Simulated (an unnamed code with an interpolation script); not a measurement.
# Band structure of WSe₂, LDA and G₀W₀

WSe₂ in the hexagonal space group P6₃/mmc; a = 3.290 Å and c = 12.970 Å. Quasiparticle bands (G₀W₀ on LDA, by the program with an interpolation) beside the Kohn–Sham bands that they start from. The corrections were computed on a mesh of k-points and interpolated to the path. Each set has its zero at its valence-band top.

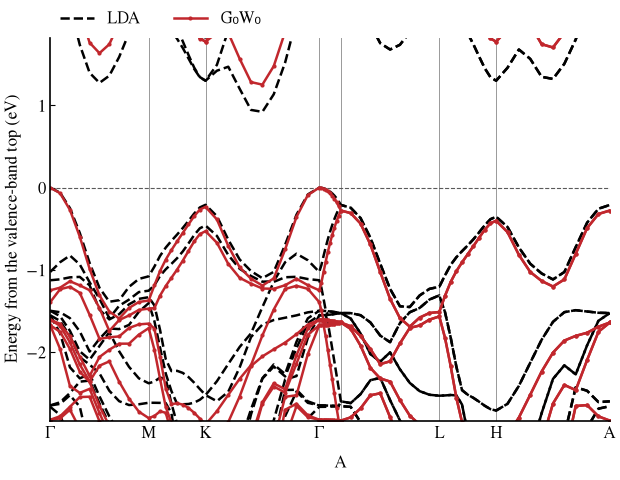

The gap on this path opens from 0.92 eV in LDA to 1.25 eV with the quasiparticle corrections. Along this path the valence-band top lies at Γ and the conduction-band bottom between K and Γ (about 50 % of the way from K). The highest filled band spans 1.45 eV in LDA and 1.69 eV in G₀W₀. The run leaves out spin–orbit coupling, which for W splits and shifts bands noticeably.

Wall times in the study that this comes from, which may hold more runs than are used here (LDA, WSe2, 6 atoms, k-mesh 6×6×2, cutoff 420 eV), all on 1 × NVIDIA H100 80GB HBM3 (shared by up to 6 runs) with 3 threads of AMD EPYC 7R13 (Zen 3), shared host:

| run | empty bands | screening cutoff | frequencies | wall time |
| --- | --- | --- | --- | --- |
| SCF and Wannier overlaps | – | – | – | 75 s |
| G0W0 | 409 | 130 eV | plasmon pole | 2.1 min |
